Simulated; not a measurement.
# Vibrational spectrum of crystalline Co₃O₄

Co₃O₄ (space group Fd3̄m, No. 227), with a = 8.047 Å. The phonons were computed with PBEsol+U by density-functional perturbation theory on 2 × 2 × 2 wavevectors, at the computed lattice constants.

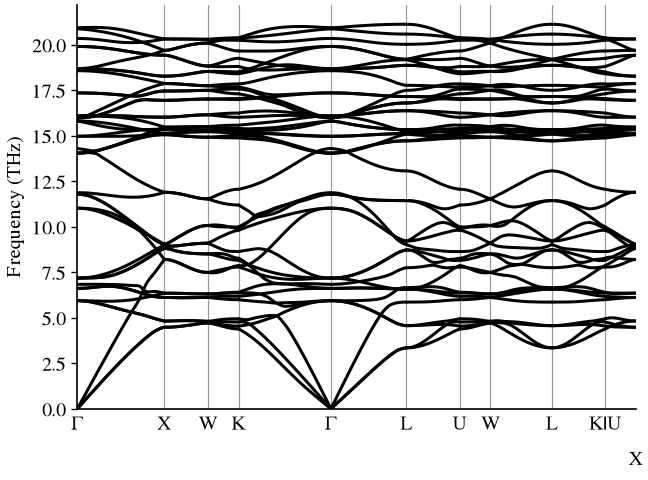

**How many atoms does the primitive cell hold, judging by the number of branches?** 14: there are 42 branches, three for each atom.

**Which of the acoustic branches coincide along a line from Γ?** Along Γ–X, for example, the two lowest branches coincide: they are the transverse acoustic pair, which reaches 4.48 THz at X.

**What do the slopes of the acoustic branches at Γ tell?** The slopes of the acoustic branches next to Γ give speeds of sound towards X of 4.3 km/s for the two transverse waves and 7.0 km/s for the longitudinal one.

**What is the highest frequency on the path, in THz and in meV?** 21.13 THz, which is 87.4 meV.

The run is spin-polarised and ferromagnetic; other magnetic orders weren't compared here.

Cost of the run (DFPT phonons, PBEsol+U, spin-polarised, Co3O4, 14 atoms, k-mesh 8×8×8, cutoff 420 eV, q-mesh 2×2×2): 46 s of wall time on 1 × NVIDIA GB200 (shared by up to 2 runs) with 16 threads of Arm Neoverse V2, shared host.
